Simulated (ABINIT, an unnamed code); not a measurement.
# Quasiparticle gap of SrGaSiH (P3m1) in ABINIT, part 2 of 3

Wanted: ground state, empty states, screening and self-energy for SrGaSiH (P3m1).

ABINIT 10.8.3; LDA and many-body steps on it, plane waves. Known limits of the many-body steps: not at the basis limit; mesh may overstate the screening; no spin-orbit coupling; coarse k mesh.

So far. Step 2 (Ground state): The gap is indirect, with the least direct gap 0.56 eV higher.

## 3. Bands along the symmetry lines

Level of this step: DFT, LDA, plane waves, norm-conserving pseudopotentials (ABINIT).

The cheap functional maps the bands first; the places of the edges decide which points the dearer methods must see.

run.abi

```
acell 3*1.0 Angstrom
rprim 
  4.188100000006 -0.000000000001 0.000000000000
  -2.094050000002 3.627000993595 0.000000000000
  0.000000000000 0.000000000000 5.002500000000
ntypat 4
znucl 38 31 14 1
natom 4
typat 1 2 3 4
xred 
  0.000000000000 0.000000000000 0.000000000000
  0.666666666667 0.333333333333 0.549400000000
  0.333333333333 0.666666666667 0.444400000000
  0.666666666667 0.333333333333 0.903100000000
pp_dirpath "pseudos"
pseudos "Sr.upf, Ga.upf, Si.upf, H.upf"
ecut 45
iscf -2
irdden 1
kptopt 0
nkpt 75
kpt 
  0.00000000 0.00000000 0.00000000
  0.06250000 0.00000000 0.00000000
  0.12500000 0.00000000 0.00000000
  0.18750000 0.00000000 0.00000000
  0.25000000 0.00000000 0.00000000
  0.31250000 0.00000000 0.00000000
  0.37500000 0.00000000 0.00000000
  0.43750000 0.00000000 0.00000000
  0.50000000 0.00000000 0.00000000
  0.47916667 0.04166667 0.00000000
  0.45833333 0.08333333 0.00000000
  0.43750000 0.12500000 0.00000000
  0.41666666 0.16666666 0.00000000
  0.39583333 0.20833333 0.00000000
  0.37500000 0.25000000 0.00000000
  0.35416666 0.29166666 0.00000000
  0.33333333 0.33333333 0.00000000
  0.29166666 0.29166666 0.00000000
  0.25000000 0.25000000 0.00000000
  0.20833333 0.20833333 0.00000000
  0.16666666 0.16666666 0.00000000
  0.12500000 0.12500000 0.00000000
  0.08333333 0.08333333 0.00000000
  0.04166667 0.04166667 0.00000000
  0.00000000 0.00000000 0.00000000
  0.00000000 0.00000000 0.06250000
  0.00000000 0.00000000 0.12500000
  0.00000000 0.00000000 0.18750000
  0.00000000 0.00000000 0.25000000
  0.00000000 0.00000000 0.31250000
  0.00000000 0.00000000 0.37500000
  0.00000000 0.00000000 0.43750000
  0.00000000 0.00000000 0.50000000
  0.06250000 0.00000000 0.50000000
  0.12500000 0.00000000 0.50000000
  0.18750000 0.00000000 0.50000000
  0.25000000 0.00000000 0.50000000
  0.31250000 0.00000000 0.50000000
  0.37500000 0.00000000 0.50000000
  0.43750000 0.00000000 0.50000000
  0.50000000 0.00000000 0.50000000
  0.47916667 0.04166667 0.50000000
  0.45833333 0.08333333 0.50000000
  0.43750000 0.12500000 0.50000000
  0.41666666 0.16666666 0.50000000
  0.39583333 0.20833333 0.50000000
  0.37500000 0.25000000 0.50000000
  0.35416666 0.29166666 0.50000000
  0.33333333 0.33333333 0.50000000
  0.29166666 0.29166666 0.50000000
  0.25000000 0.25000000 0.50000000
  0.20833333 0.20833333 0.50000000
  0.16666666 0.16666666 0.50000000
  0.12500000 0.12500000 0.50000000
  0.08333333 0.08333333 0.50000000
  0.04166667 0.04166667 0.50000000
  0.00000000 0.00000000 0.50000000
  0.50000000 0.00000000 0.50000000
  0.50000000 0.00000000 0.43750000
  0.50000000 0.00000000 0.37500000
  0.50000000 0.00000000 0.31250000
  0.50000000 0.00000000 0.25000000
  0.50000000 0.00000000 0.18750000
  0.50000000 0.00000000 0.12500000
  0.50000000 0.00000000 0.06250000
  0.50000000 0.00000000 0.00000000
  0.33333333 0.33333333 0.50000000
  0.33333333 0.33333333 0.43750000
  0.33333333 0.33333333 0.37500000
  0.33333333 0.33333333 0.31250000
  0.33333333 0.33333333 0.25000000
  0.33333333 0.33333333 0.18750000
  0.33333333 0.33333333 0.12500000
  0.33333333 0.33333333 0.06250000
  0.33333333 0.33333333 0.00000000
istwfk *1
nband 25
nbdbuf 2
tolwfr 1e-08
nstep 40
prtwf 0
prtvol 0
indata_prefix "in"
outdata_prefix "out"
tmpdata_prefix "tmp"
```

The run is started by

```sh
> OMP_NUM_THREADS=1 mpirun -n 4 abinit run.abi > log
```

Numbers of over 12 decimals in the logs are rounded to 6 here.

The program printed:

```text
.Version 10.8.3 of ABINIT. v10.8.2 released Aug 2026.

 Symmetries : space group P3 m 1 (#156); Bravais hP (primitive hexag.)
[... echo of the input left out ...]
== DATASET  1 ==================================================================
-   mpi_nproc: 4, omp_nthreads: 1 (-1 if OMP is not activated)

--- !DatasetInfo
iteration_state: {dtset: 1, }
dimensions: {natom: 4, nkpt: 75, mband: 25, nsppol: 1, nspinor: 1, nspden: 1, mpw: 7431, }
cutoff_energies: {ecut:  45.0, pawecutdg:  -1.0, }
electrons: {nelect:   3.60000000E+01, charge:   0.00000000E+00, occopt:   1.00000000E+00, tsmear:   1.00000000E-02, }

 Real(R)+Recip(G) space primitive vectors, cartesian coordinates (Bohr,Bohr^-1):
 R(1)=  7.9143620  0.0000000  0.0000000  G(1)=  0.1263526  0.0729497  0.0000000
 R(2)= -3.9571810  6.8540385  0.0000000  G(2)=  0.0000000  0.1458994  0.0000000
 R(3)=  0.0000000  0.0000000  9.4533549  G(3)=  0.0000000  0.0000000  0.1057826
 Unit cell volume ucvol=  5.1280047E+02 bohr^3
 Angles (23,13,12)=  9.00000000E+01  9.00000000E+01  1.20000000E+02 degrees

 getcut: wavevector=  0.0000  0.0000  0.0000  ngfft=  48  48  60
         ecut(hartree)=     45.000   => boxcut(ratio)=   2.00842

--- Pseudopotential description ------------------------------------------------
- Sr Generated using ONCVPSP code by D. R. Hamann
- 38.00000  10.00000  180309                  znucl, zion, pspdat
12 -1012 2 -1 1812                            pspcod,pspxc,lmax,lloc,mmax
     nproj     2     2     2
  pspatm : epsatm=   12.22067766
         --- l  ekb(1:nproj) -->
             0   10.067142    1.054393
             1    7.520551    1.675795
             2    4.085003    0.971115
 pspatm: atomic psp has been read  and splines computed

- Ga Generated using ONCVPSP code by D. R. Hamann
- 31.00000  21.00000  180309                  znucl, zion, pspdat
12 -1012 2 -1 1858                            pspcod,pspxc,lmax,lloc,mmax
     nproj     2     2     2
  pspatm : epsatm=   21.89818218
         --- l  ekb(1:nproj) -->
[...]
pspatm: atomic psp has been read  and splines computed

- Si Generated using ONCVPSP code by D. R. Hamann
- 14.00000   4.00000  180309                  znucl, zion, pspdat
12 -1012 2 -1 1510                            pspcod,pspxc,lmax,lloc,mmax
     nproj     2     2     2
  pspatm : epsatm=    6.67003958
         --- l  ekb(1:nproj) -->
[...]
pspatm: atomic psp has been read  and splines computed

- H Generated using ONCVPSP code by D. R. Hamann
-  1.00000   1.00000  180309                  znucl, zion, pspdat
12 -1012 1 -1 1180                            pspcod,pspxc,lmax,lloc,mmax
     nproj     2     1     0
  pspatm : epsatm=    0.35439867
         --- l  ekb(1:nproj) -->
[...]
1   -0.275071
 pspatm: atomic psp has been read  and splines computed

[...]
Non-SCF case, kpt   74 (  0.33333  0.33333  0.06250), residuals and eigenvalues=
[...]
Non-SCF case, kpt   75 (  0.33333  0.33333  0.00000), residuals and eigenvalues=
[...]
-3.2257E-01 -4.4678E-02 -3.5693E-02  8.2151E-02  1.1621E-01  1.9315E-01
  2.5068E-01  3.1620E-01  3.7111E-01  4.1149E-01  4.1219E-01  4.3284E-01
[...]
--- !ResultsGS
iteration_state: {dtset: 1, }
comment   : Summary of ground state results
lattice_vectors:
- [  7.9143620,  -0.0000000,   0.0000000, ]
- [ -3.9571810,   6.8540385,   0.0000000, ]
- [  0.0000000,   0.0000000,   9.4533549, ]
lattice_lengths: [   7.91436,    7.91436,    9.45335, ]
lattice_angles: [ 90.000,  90.000, 120.000, ] # degrees, (23, 13, 12)
lattice_volume:   5.1280047E+02
convergence: {deltae:  0.000E+00, res2:  0.000E+00, residm:  9.990E-09, diffor:  0.000E+00, }
etotal    :  -2.87116332E+02
entropy   :   0.00000000E+00
fermie    :   2.26148966E-01
cartesian_stress_tensor: null
pressure_GPa: null
xred      :
- [  0.0000E+00,   0.0000E+00,   0.0000E+00, Sr]
- [  6.6667E-01,   3.3333E-01,   5.4940E-01, Ga]
- [  3.3333E-01,   6.6667E-01,   4.4440E-01, Si]
- [  6.6667E-01,   3.3333E-01,   9.0310E-01,  H]
cartesian_forces: null
force_length_stats: {min: null, max: null, mean: null, }

 Integrated electronic density in atomic spheres:
 ------------------------------------------------
 Atom  Sphere_radius  Integrated_density
[...]
================================================================================

 ----iterations are completed or convergence reached----

 Mean square residual over all n,k,spin=   56.237E-10; max=  99.901E-10
 reduced coordinates (array xred) for    4 atoms
[...]
0.333333333333      0.666666666667      0.444400000000
       0.666666666667      0.333333333333      0.903100000000

 cartesian coordinates (angstrom) at end:
    1      0.000000     0.000000     0.000000
    2      2.094050     1.209000     2.748374
    3      6.7e-13     2.418001     2.223111
    4      2.094050     1.209000     4.517758
 length scales=  1.889726125908  1.889726125908  1.889726125908 bohr
              =  1.000000000000  1.000000000000  1.000000000000 angstroms
 prteigrs : about to open file out_EIG
 Eigenvalues (hartree) for nkpt=  75  k points:
 kpt#   1, nband= 25, wtk=  1.00000, kpt=  0.0000  0.0000  0.0000 (reduced coord)
[...]
kpt#   2, nband= 25, wtk=  1.00000, kpt=  0.0625  0.0000  0.0000 (reduced coord)
[...]
kpt#   3, nband= 25, wtk=  1.00000, kpt=  0.1250  0.0000  0.0000 (reduced coord)
[...]
kpt#  74, nband= 25, wtk=  1.00000, kpt=  0.3333  0.3333  0.0625 (reduced coord)
[...]
0.45403
 kpt#  75, nband= 25, wtk=  1.00000, kpt=  0.3333  0.3333  0.0000 (reduced coord)
[...]
-0.32543   -0.32477   -0.32364   -0.32286   -0.32257   -0.04468   -0.03569    0.08215
   0.11621    0.19315    0.25068    0.31620    0.37111    0.41149    0.41219    0.43284
   0.44345

== END DATASET(S) ==============================================================
================================================================================

 -outvars: echo values of variables after computation  --------
            nband          25
             nkpt          75
          spgroup         156
 [... the other variables as echoed above ...]

 Calculation completed.
```

Numbers from this step:

| Property | Result |
| --- | --- |
| gap | 0.3241 eV |
| k of the valence top | 0, 0, 0.5 |
| k of the conduction bottom | 0.5, 0, 0 |
| least direct gap | 0.8800 eV |

The gap is 0.324 eV, as in the run before at this level.

The electronic bands at the labelled points (eV, zero at the top of the highest filled band):

```csv
point,band 15,band 16,band 17,band 18,band 19,band 20,band 21,band 22
Γ,-4.54,-1.84,-0.71,-0.71,0.75,3.09,3.09,4.13
M,-6.92,-3.38,-1.74,-0.85,0.32,1.50,2.68,3.07
K,-7.12,-3.92,-2.99,-0.90,0.67,2.45,3.94,5.04
Γ,-4.54,-1.84,-0.71,-0.71,0.75,3.09,3.09,4.13
A,-6.21,-0.26,-0.26,0.00,0.88,1.67,1.67,2.73
L,-6.38,-4.29,-2.07,-1.69,1.24,2.88,4.03,5.07
H,-7.21,-4.09,-3.24,-1.33,2.10,4.01,4.09,4.90
A,-6.21,-0.26,-0.26,0.00,0.88,1.67,1.67,2.73
jump to L,-6.38,-4.29,-2.07,-1.69,1.24,2.88,4.03,5.07
M,-6.92,-3.38,-1.74,-0.85,0.32,1.50,2.68,3.07
jump to H,-7.21,-4.09,-3.24,-1.33,2.10,4.01,4.09,4.90
K,-7.12,-3.92,-2.99,-0.90,0.67,2.45,3.94,5.04
```

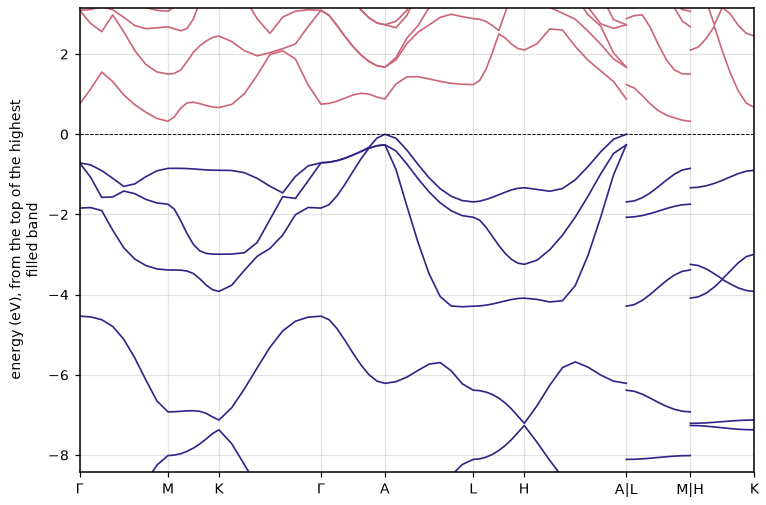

Electronic bands along the path; lines of filled and empty bands in two colours.

## 4. Empty states on the mesh, 3×3×2 mesh, 155 bands

The sums over transitions need many empty states on a uniform mesh; this step solves for them.

run.abi

```
acell 3*1.0 Angstrom
rprim 
  4.188100000006 -0.000000000001 0.000000000000
  -2.094050000002 3.627000993595 0.000000000000
  0.000000000000 0.000000000000 5.002500000000
ntypat 4
znucl 38 31 14 1
natom 4
typat 1 2 3 4
xred 
  0.000000000000 0.000000000000 0.000000000000
  0.666666666667 0.333333333333 0.549400000000
  0.333333333333 0.666666666667 0.444400000000
  0.666666666667 0.333333333333 0.903100000000
pp_dirpath "pseudos"
pseudos "Sr.upf, Ga.upf, Si.upf, H.upf"
ecut 45
ngkpt 3 3 2
nshiftk 1
shiftk 0 0 0
kptopt 1
chksymbreak 0
iscf -2
irdden 1
istwfk *1
nband 155
nbdbuf 14
tolwfr 1e-09
nstep 60
prtvol 0
indata_prefix "in"
outdata_prefix "out"
tmpdata_prefix "tmp"
```

The program printed:

```text
.Version 10.8.3 of ABINIT. v10.8.2 released Aug 2026.

 Symmetries : space group P3 m 1 (#156); Bravais hP (primitive hexag.)
[... echo of the input left out ...]
== DATASET  1 ==================================================================
-   mpi_nproc: 4, omp_nthreads: 1 (-1 if OMP is not activated)

--- !DatasetInfo
iteration_state: {dtset: 1, }
dimensions: {natom: 4, nkpt: 6, mband: 155, nsppol: 1, nspinor: 1, nspden: 1, mpw: 7415, }
cutoff_energies: {ecut:  45.0, pawecutdg:  -1.0, }
electrons: {nelect:   3.60000000E+01, charge:   0.00000000E+00, occopt:   1.00000000E+00, tsmear:   1.00000000E-02, }

 Real(R)+Recip(G) space primitive vectors, cartesian coordinates (Bohr,Bohr^-1):
 R(1)=  7.9143620  0.0000000  0.0000000  G(1)=  0.1263526  0.0729497  0.0000000
 R(2)= -3.9571810  6.8540385  0.0000000  G(2)=  0.0000000  0.1458994  0.0000000
 R(3)=  0.0000000  0.0000000  9.4533549  G(3)=  0.0000000  0.0000000  0.1057826
 Unit cell volume ucvol=  5.1280047E+02 bohr^3
 Angles (23,13,12)=  9.00000000E+01  9.00000000E+01  1.20000000E+02 degrees

 getcut: wavevector=  0.0000  0.0000  0.0000  ngfft=  48  48  60
         ecut(hartree)=     45.000   => boxcut(ratio)=   2.00842

--- Pseudopotential description ------------------------------------------------
- Sr Generated using ONCVPSP code by D. R. Hamann
- 38.00000  10.00000  180309                  znucl, zion, pspdat
12 -1012 2 -1 1812                            pspcod,pspxc,lmax,lloc,mmax
     nproj     2     2     2
  pspatm : epsatm=   12.22067766
         --- l  ekb(1:nproj) -->
             0   10.067142    1.054393
             1    7.520551    1.675795
             2    4.085003    0.971115
 pspatm: atomic psp has been read  and splines computed

- Ga Generated using ONCVPSP code by D. R. Hamann
- 31.00000  21.00000  180309                  znucl, zion, pspdat
12 -1012 2 -1 1858                            pspcod,pspxc,lmax,lloc,mmax
     nproj     2     2     2
  pspatm : epsatm=   21.89818218
         --- l  ekb(1:nproj) -->
[...]
pspatm: atomic psp has been read  and splines computed

- Si Generated using ONCVPSP code by D. R. Hamann
- 14.00000   4.00000  180309                  znucl, zion, pspdat
12 -1012 2 -1 1510                            pspcod,pspxc,lmax,lloc,mmax
     nproj     2     2     2
  pspatm : epsatm=    6.67003958
         --- l  ekb(1:nproj) -->
[...]
pspatm: atomic psp has been read  and splines computed

- H Generated using ONCVPSP code by D. R. Hamann
-  1.00000   1.00000  180309                  znucl, zion, pspdat
12 -1012 1 -1 1180                            pspcod,pspxc,lmax,lloc,mmax
     nproj     2     1     0
  pspatm : epsatm=    0.35439867
         --- l  ekb(1:nproj) -->
[...]
1   -0.275071
 pspatm: atomic psp has been read  and splines computed

[...]
prteigrs : about to open file out_EIG
 Non-SCF case, kpt    1 (  0.00000  0.00000  0.00000), residuals and eigenvalues=
  5.26E-10  1.77E-10  2.72E-10  2.43E-10  5.11E-10  1.91E-10  2.09E-10  8.41E-10
  4.78E-11  4.39E-11  8.72E-11  4.77E-11  7.55E-11  2.14E-10  6.53E-10  9.64E-11
  2.94E-10  4.28E-10  1.70E-10  2.74E-10  7.57E-10  2.33E-10  7.64E-10  9.65E-10
[...]
-5.0332E+00 -3.2386E+00 -3.2374E+00 -3.2374E+00 -1.0690E+00 -4.1299E-01
 -4.0598E-01 -4.0598E-01 -3.2651E-01 -3.2425E-01 -3.2425E-01 -3.2290E-01
 -3.2290E-01 -1.4720E-01  5.9456E-02  1.5852E-01  2.0001E-01  2.0001E-01
[...]
2.8470E+00  2.8528E+00  2.8768E+00  2.8841E+00  2.8841E+00  2.8848E+00
  2.8848E+00  2.9134E+00  2.9294E+00  2.9294E+00  2.9637E+00  2.9637E+00
  2.9715E+00  2.9869E+00  2.9883E+00  3.0012E+00  3.0035E+00
 prteigrs : prtvol=0 or 1, do not print more k-points.

--- !ResultsGS
iteration_state: {dtset: 1, }
comment   : Summary of ground state results
lattice_vectors:
- [  7.9143620,  -0.0000000,   0.0000000, ]
- [ -3.9571810,   6.8540385,   0.0000000, ]
- [  0.0000000,   0.0000000,   9.4533549, ]
lattice_lengths: [   7.91436,    7.91436,    9.45335, ]
lattice_angles: [ 90.000,  90.000, 120.000, ] # degrees, (23, 13, 12)
lattice_volume:   5.1280047E+02
convergence: {deltae:  0.000E+00, res2:  0.000E+00, residm:  9.986E-10, diffor:  0.000E+00, }
etotal    :  -2.87116332E+02
entropy   :   0.00000000E+00
fermie    :   2.26148966E-01
cartesian_stress_tensor: null
pressure_GPa: null
xred      :
- [  0.0000E+00,   0.0000E+00,   0.0000E+00, Sr]
- [  6.6667E-01,   3.3333E-01,   5.4940E-01, Ga]
- [  3.3333E-01,   6.6667E-01,   4.4440E-01, Si]
- [  6.6667E-01,   3.3333E-01,   9.0310E-01,  H]
cartesian_forces: null
force_length_stats: {min: null, max: null, mean: null, }

 Integrated electronic density in atomic spheres:
 ------------------------------------------------
 Atom  Sphere_radius  Integrated_density
[...]
================================================================================

 ----iterations are completed or convergence reached----

 Mean square residual over all n,k,spin=   42.537E-11; max=  99.859E-11
 reduced coordinates (array xred) for    4 atoms
[...]
0.666666666667      0.333333333333      0.903100000000

 cartesian coordinates (angstrom) at end:
    1      0.000000     0.000000     0.000000
    2      2.094050     1.209000     2.748374
    3      6.7e-13     2.418001     2.223111
    4      2.094050     1.209000     4.517758
 length scales=  1.889726125908  1.889726125908  1.889726125908 bohr
              =  1.000000000000  1.000000000000  1.000000000000 angstroms
 prteigrs : about to open file out_EIG
 Eigenvalues (hartree) for nkpt=   6  k points:
 kpt#   1, nband=155, wtk=  0.05556, kpt=  0.0000  0.0000  0.0000 (reduced coord)
[...]
2.83396    2.84704    2.84704    2.85282    2.87678    2.88406    2.88406    2.88480
   2.88480    2.91336    2.92938    2.92938    2.96370    2.96370    2.97149    2.98690
   2.98830    3.00120    3.00352
 prteigrs : prtvol=0 or 1, do not print more k-points.

== END DATASET(S) ==============================================================
================================================================================

 -outvars: echo values of variables after computation  --------
            nband         155
             nkpt           6
          spgroup         156
 [... the other variables as echoed above ...]

 Calculation completed.
```

Numbers from this step:

- gap: 0.6675 eV
- k of the valence top: 0, 0, 0.5
- k of the conduction bottom: 0.3333, 0.3333, 0
- least direct gap: 0.8800 eV
- k points computed: 6
- lowest point of the top converged band, above the valence top: 67.5327 eV

On this mesh the gap is 0.667 eV. The earlier step found 0.324 eV, so this mesh misses an edge.

[end of part 2 of 3]

[Paths, hosts, dates, memory and timing lines, banners, echoed tables and standing remarks are left out of the program output.]

[Logs are printed without paths, hosts, clocks, repeated set-up lines and the standing remarks that a program may print on its own settings, such as how far it seeks lower states.]

[Runs of the session that timed out or met a known fault of the program may be left out.]

[Hosts, paths, dates, database ids (printed as entryN), source tags and the programs' standing remarks are cut or masked in the printed files.]

[G0W0 gaps are taken among the corrected bands and points alone; a level outside them can change the order at an edge.]

[Where the unnamed code stands beside ABINIT at settings called matched, ABINIT's density can come from a denser mesh and the files from another edition; pairs whose starting gaps differed by over 0.03 eV were left out, so agreement reads better than it is.]
